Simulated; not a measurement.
Single-point calculation, with input and output: C₃H₄F (charge +1)

C₃H₄F, charge +1, computed with RKS wB97M-V/def2-TZVPP.

The geometry comes from this level: PBE0-D4/def2-TZVP.

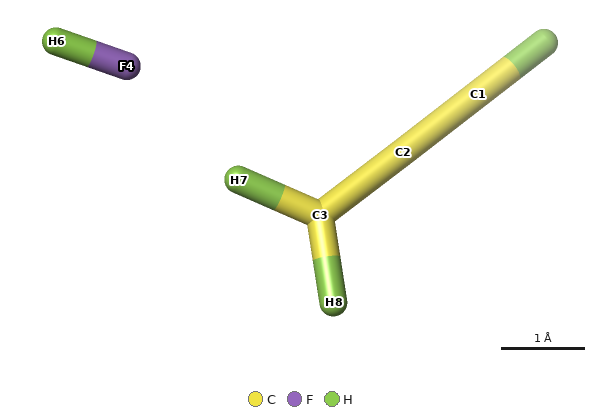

**Figure 1.** The structure as given in the input (stick view, seen at a tilt; atoms are numbered from 1 in the order of the input). Bond lengths as drawn: C–C 1.22 to 1.34 Å, C–H 1.08 to 1.09 Å and F–H 0.93 Å.

### Input
```yaml
crystal:
  periodic: [false, false, false]
  atoms:
    - {symbol: C, position_ang: [-0.880200, 1.328419, 0.814255]}
    - {symbol: C, position_ang: [-0.073201, 0.544175, 0.335136]}
    - {symbol: C, position_ang: [0.804523, -0.321051, -0.193775]}
    - {symbol: F, position_ang: [-0.844704, -2.422627, -1.501376]}
    - {symbol: H, position_ang: [-1.589461, 2.017785, 1.235393]}
    - {symbol: H, position_ang: [-1.075787, -3.184367, -1.973064]}
    - {symbol: H, position_ang: [0.448423, -1.200639, -0.738762]}
    - {symbol: H, position_ang: [1.875724, -0.151245, -0.082514]}
basis:
  gaussian: {orbitals: def2-TZVPP}
total_charge: 1
hamiltonian: {xc: {name: wB97M-V}}
```

Hardware: 2 threads of Arm Neoverse V2, 23 GiB of memory available, shared host.

Command:
```bash
dft run in.yaml --threads 2 --pin off --events-out ev --progress --plain --max-ram 4352MiB
```

### What the program printed
```
Functional definition: wB97M-V
  name "wB97M-V"
  cite "Mardirossian & Head-Gordon, J. Chem. Phys. 144, 214110 (2016) doi:10.1063/1.4952647"
  cite "Becke, J. Chem. Phys. 107, 8554 (1997) doi:10.1063/1.475007"
  cite "Vydrov & Van Voorhis, J. Chem. Phys. 133, 244103 (2010) doi:10.1063/1.3521275"
  # Of w^i u^j: cxij and so on, Table III.
  parameter omega = 0.3/bohr
  parameter cx = 0.15
  parameter cx01 = 1.007
  parameter cx10 = 0.259
  parameter css00 = 0.443
  parameter css04 = -1.437
  parameter css10 = -4.535
  parameter css20 = -3.390
  parameter css43 = 4.278
  parameter cos00 = 1.000
  parameter cos10 = 1.358
  parameter cos20 = 2.924
  parameter cos21 = -8.812
  parameter cos60 = -1.390
  parameter cos61 = 9.142
  parameter b = 6.0
  parameter c = 0.01
  gx(w, u) = 1 - cx + cx01*u + cx10*w
  gss(w, u) = css00 + css04*u^4 + css10*w + css20*w^2 + css43*w^4*u^3
  gos(w, u) = cos00 + cos10*w + (cos20 + cos21*u)*w^2 + (cos60 + cos61*u)*w^6
  exchange = spin_sum(e_x_unif_sr(omega)*gx(b97_w, b97_u_x)) + cx*exact_x_sr(omega) + exact_x_lr(omega)
  correlation = spin_sum(e_c_pw_mod_same_spin*gss(b97_w, b97_u_same))
      + integral(e_c_pw_mod_opposite_spin*gos(b97_w_opposite, b97_u_opposite)) + vv10(b, c)
932 factors; their error is unknown
228 factors; integrals over basis functions are off by at most 9.9e-6 eV
mean field evaluation 1: about -5874.6895 eV, gradient 6.7e1 eV
mean field evaluation 2: about -5875.4628 eV, gradient 6.8e1 eV
mean field evaluation 4: about -5881.7150 eV, gradient 2.2e0 eV
mean field evaluation 8: about -5881.7341 eV, gradient 8.3e-2 eV
mean field evaluation 16: about -5881.7293 eV, gradient 5.0e-5 eV
mean field -5881.72927462 eV, -216.1495640631 hartree, gradient 5.0e-5 eV, S^2 0.000000; 0 other end points of the search recorded, 0 dependent functions left out
reference -5881.72931693 eV, -216.1495656179 hartree; 15, 15 occupied and 165, 165 virtual orbitals, 932 factors
Total energy: -5881.72931693 eV, -216.1495656179 hartree
```

### Key numbers

| quantity | value |
| --- | --- |
| outcome | converged |
| total energy | −5881.7293 eV |
| SCF solution under orbital rotations | stable |
| wall time | 5.5 s (CPU time 10 s) |
| peak memory | 0.38 GiB |
